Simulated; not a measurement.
# BeAs+ (triplet): the correlation ladder at distance As1–Be2 = 1.722 Å, cc-pVDZ, part 2 of 2

Gaussian basis; cc-pVDZ, core rule «outside noble gas», up to 15 orbitals frozen. Earlier steps stand in the parts before.

## 9. CASSCF and MRCISD+Q, 4 electrons in 4 orbitals

Input file in.yaml:

```yaml
crystal:
  periodic: [false, false, false]
  atoms:
    - {symbol: As, position_ang: [0.000000, 0.000000, 0.000000]}
    - {symbol: Be, position_ang: [0.000000, 0.000000, 1.722000]}
basis:
  gaussian: {orbitals: cc-pVDZ}
total_charge: 1
magnetization: {spin_polarized: false, initial_magnetization: 2}
correlation: {method: fic_mrcisd_q, electrons: outside_noble_gas, active_space: {window: {electrons: 4, orbitals: 4}}}
```

Launch:

```console
> dft run in.yaml --threads 1 --pin off --events-out ev --progress --plain --max-ram 2393MiB
```

Standard output:

```text
Functional definition: HF
  name "HF"
  cite "Fock, Z. Phys. 61, 126 (1930) doi:10.1007/BF01340294"
  parent pbe
  exchange = exact_x
  correlation = 0
459 factors; integrals over basis functions are off by at most 1.1e-3 eV
mean field evaluation 1: about -61182.1565 eV, gradient 1.1e1 eV
mean field evaluation 2: about -61182.2079 eV, gradient 1.1e1 eV
mean field evaluation 4: about -61182.8074 eV, gradient 1.3e0 eV
mean field evaluation 8: about -61182.8393 eV, gradient 1.5e-1 eV
mean field evaluation 16: about -61182.6990 eV, gradient 2.2e0 eV
mean field -61182.83968776 eV, -2248.4278873069 hartree, gradient 2.2e-6 eV, S^2 2.000000; 2 other end points of the search recorded, 0 dependent functions left out
reference -61182.83968776 eV, -2248.4278873069 hartree; 19, 17 occupied and 22, 24 virtual orbitals, 459 factors
state -61183.08284525 eV, -2248.4368231798 hartree
contracted CI cycle   1: correlation 0.00000000 eV, 0.0000000000 hartree, residual 1.01e1 eV
contracted CI cycle   2: correlation -2.31008288 eV, -0.0848939801 hartree, residual 2.16e0 eV
contracted CI cycle   3: correlation -2.44115900 eV, -0.0897109385 hartree, residual 7.06e-1 eV
contracted CI cycle   4: correlation -2.45821030 eV, -0.0903375623 hartree, residual 2.88e-1 eV
contracted CI cycle   5: correlation -2.46125163 eV, -0.0904493290 hartree, residual 1.29e-1 eV
contracted CI cycle   6: correlation -2.46183574 eV, -0.0904707949 hartree, residual 5.50e-2 eV
contracted CI cycle   7: correlation -2.46193560 eV, -0.0904744647 hartree, residual 2.21e-2 eV
contracted CI cycle   8: correlation -2.46194913 eV, -0.0904749619 hartree, residual 7.31e-3 eV
contracted CI cycle   9: correlation -2.46195065 eV, -0.0904750176 hartree, residual 2.62e-3 eV
contracted CI cycle  10: correlation -2.46195083 eV, -0.0904750243 hartree, residual 9.15e-4 eV
state -61183.08284525 eV, -2248.4368231798 hartree; corrected -61185.72274109 eV, -2248.5338375628 hartree
Total energy: -61185.72274109 eV, -2248.5338375628 hartree
```

Wall time 2.6 s (1 thread of Arm Neoverse V2, shared host).

From the report: 36 determinants; active occupations 1.98, 1.00, 1.00, 0.02.

## 10. CASSCF and NEVPT2, 4 electrons in 4 orbitals

in.yaml: that of step 9 with these lines changed.

```diff
@@ -9,2 +9,2 @@
 magnetization: {spin_polarized: false, initial_magnetization: 2}
-correlation: {method: fic_mrcisd_q, electrons: outside_noble_gas, active_space: {window: {electrons: 4, orbitals: 4}}}
+correlation: {method: sc_nevpt2, electrons: outside_noble_gas, active_space: {window: {electrons: 4, orbitals: 4}}}
```

The command is unchanged.

Standard output:

```text
Functional definition: HF
  name "HF"
  cite "Fock, Z. Phys. 61, 126 (1930) doi:10.1007/BF01340294"
  parent pbe
  exchange = exact_x
  correlation = 0
459 factors; integrals over basis functions are off by at most 1.1e-3 eV
mean field evaluation 1: about -61182.1565 eV, gradient 1.1e1 eV
mean field evaluation 2: about -61182.2079 eV, gradient 1.1e1 eV
mean field evaluation 4: about -61182.8074 eV, gradient 1.3e0 eV
mean field evaluation 8: about -61182.8393 eV, gradient 1.5e-1 eV
mean field evaluation 16: about -61182.6990 eV, gradient 2.2e0 eV
mean field -61182.83968776 eV, -2248.4278873069 hartree, gradient 2.2e-6 eV, S^2 2.000000; 2 other end points of the search recorded, 0 dependent functions left out
reference -61182.83968776 eV, -2248.4278873069 hartree; 19, 17 occupied and 22, 24 virtual orbitals, 459 factors
state -61183.08284525 eV, -2248.4368231798 hartree
state -61183.08284525 eV, -2248.4368231798 hartree; corrected -61185.06310409 eV, -2248.5095963500 hartree
Total energy: -61185.06310409 eV, -2248.5095963500 hartree
```

Wall time 2.5 s (1 thread of Arm Neoverse V2, shared host).

From the report: 36 determinants; active occupations 1.98, 1.00, 1.00, 0.02.

## 11. Full CI

in.yaml: that of step 10 with these lines changed.

```diff
@@ -9,2 +9,2 @@
 magnetization: {spin_polarized: false, initial_magnetization: 2}
-correlation: {method: sc_nevpt2, electrons: outside_noble_gas, active_space: {window: {electrons: 4, orbitals: 4}}}
+correlation: {method: fci, electrons: outside_noble_gas}
```

Same command.

Standard output:

```text
Functional definition: HF
  name "HF"
  cite "Fock, Z. Phys. 61, 126 (1930) doi:10.1007/BF01340294"
  parent pbe
  exchange = exact_x
  correlation = 0
759 factors; integrals over basis functions are off by at most 1.5e-7 eV
mean field evaluation 1: about -61182.1357 eV, gradient 1.1e1 eV
mean field evaluation 2: about -61182.2035 eV, gradient 1.1e1 eV
mean field evaluation 4: about -61182.8064 eV, gradient 1.3e0 eV
mean field evaluation 8: about -61182.8393 eV, gradient 1.6e-1 eV
mean field evaluation 16: about -61182.6988 eV, gradient 2.2e0 eV
mean field -61182.83973411 eV, -2248.4278890103 hartree, gradient 1.3e-6 eV, S^2 2.000000; 2 other end points of the search recorded, 0 dependent functions left out
mean field evaluation 32: about -61182.9269 eV, gradient 1.8e-4 eV
15 core orbitals not correlated: weight in the atoms' cores, before any rotation towards them, 1.000 or more for the frozen orbitals, at most 0.000 for the correlated occupied ones
reference -61182.83973411 eV, -2248.4278890103 hartree; 4, 2 occupied and 22, 24 virtual orbitals, 759 factors
state -61185.74825389 eV, -2248.5347751407 hartree
Total energy: -61185.74825389 eV, -2248.5347751407 hartree
```

Run time: 11 s. Hardware: 1 thread of Arm Neoverse V2, shared host; peak memory 0.25 GiB.

From the report: 1,689,344 determinants, symmetry A2.

## 12. How many determinants matter

Natural occupations of the FCI state about the gap (report; correlated orbitals 1 to 10): 1.958, 1.913, 0.984, 0.984, 0.039, 0.031, 0.031, 0.014, 0.010, 0.010. The count of effectively unpaired electrons, Σ n²(2 − n)², is 2.05; a single determinant of this spin has 2.

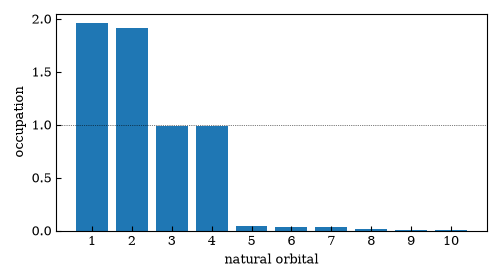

Natural occupations of the FCI state.

## 13. The ladder

The yardstick is full CI for this spin, exact in this basis with these frozen cores. Rows without a time come out of other runs: HF, MP2 and CCSD of CCSD(T), CCSDT of CCSDT(Q), CASSCF and MRCISD of the multireference runs.

Differences are taken before rounding.

```
       method  energy from the lowest RHF (kJ/mol)  from FCI (kJ/mol)    time
          RHF                                  0.0             +280.6        
          UHF                                 -8.4             +272.2        
         RMP2                               -217.0              +63.6        
         UMP2                               -215.4              +65.3        
         CISD                               -261.5              +19.2  0.81 s
        RCCSD                               -268.5              +12.1        
        UCCSD                               -269.1              +11.5        
     RCCSD(T)                               -277.7               +2.9   1.2 s
     UCCSD(T)                               -278.2               +2.4   1.6 s
      BCCD(T)                               -277.5               +3.1   1.4 s
       RCCSDT                               -280.1               +0.5        
       UCCSDT                               -280.7                0.0        
    RCCSDT(Q)                               -280.6                0.0   3.7 s
    UCCSDT(Q)                               -281.3               -0.6   3.9 s
  CASSCF pair                                -23.5             +257.2        
  NEVPT2 pair                               -214.5              +66.1   2.5 s
  MRCISD pair                               -261.0              +19.6        
MRCISD+Q pair                               -278.2               +2.5   2.6 s
          FCI                               -280.6                  0    11 s
```

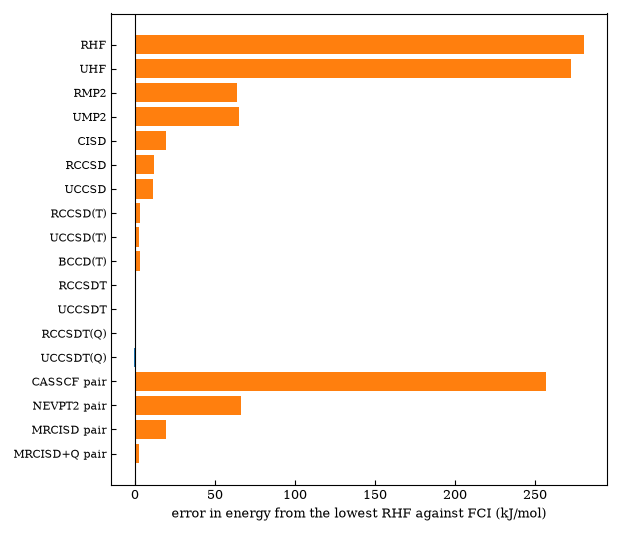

Error of each method against FCI.

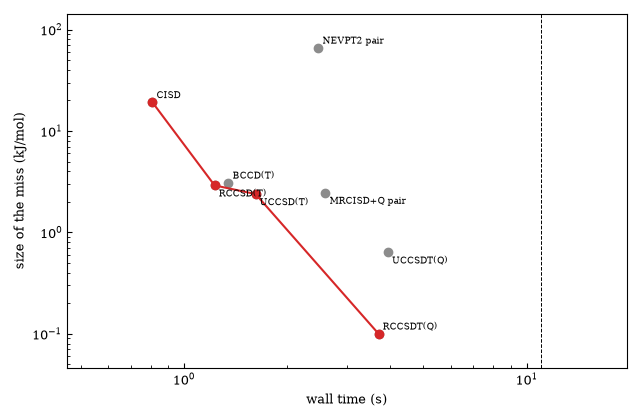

Accuracy for the time spent; red marks the levels that beat every quicker one drawn (of those quicker than the yardstick), and the dashed line is the time of FCI. Misses under 0.1 kJ/mol are drawn at that value. Times are from a shared host.

## 14. Outcome

This closing draws on all 2 parts.

```
                         quantity                                                                             value
         FCI below the RHF energy                                                                        -2.9086 eV
                    RMP2 from FCI                                                                      +63.6 kJ/mol
                    UMP2 from FCI                                                                      +65.3 kJ/mol
                   RCCSD from FCI                                                                      +12.1 kJ/mol
                RCCSD(T) from FCI                                                                       +2.9 kJ/mol
                UCCSD(T) from FCI                                                                       +2.4 kJ/mol
               RCCSDT(Q) from FCI                                                                        0.0 kJ/mol
               UCCSDT(Q) from FCI                                                                       -0.6 kJ/mol
             NEVPT2 pair from FCI                                                                      +66.1 kJ/mol
           MRCISD+Q pair from FCI                                                                       +2.5 kJ/mol
levels within 1 kcal/mol (43 meV)  RCCSD(T), UCCSD(T), BCCD(T), RCCSDT, UCCSDT, RCCSDT(Q), UCCSDT(Q), MRCISD+Q pair
                    T1 diagnostic                                                                             0.030
   effectively unpaired electrons                                                                              2.05
```

RCCSD(T) lands +2.9 kJ/mol from the yardstick (1.0 % of the correlation energy). UCCSDT(Q) falls below full CI: unrestricted runs freeze a spin-polarised core, another one than full CI's, and coupled cluster isn't variational. One determinant dominates. Of the multireference levels listed MRCISD+Q pair comes nearest in total energy (+2.5 kJ/mol), which doesn't show that its space is the better one. These misses are within one basis, not against nature; the frozen cores of restricted and unrestricted runs differ, which can shift their rows.

For cost: RCCSDT(Q) gets within 0.0 kJ/mol in 3.7 s, where FCI took 11 s; the quickest level in the cost chart, CISD, takes 0.81 s and misses by 19.2 kJ/mol.
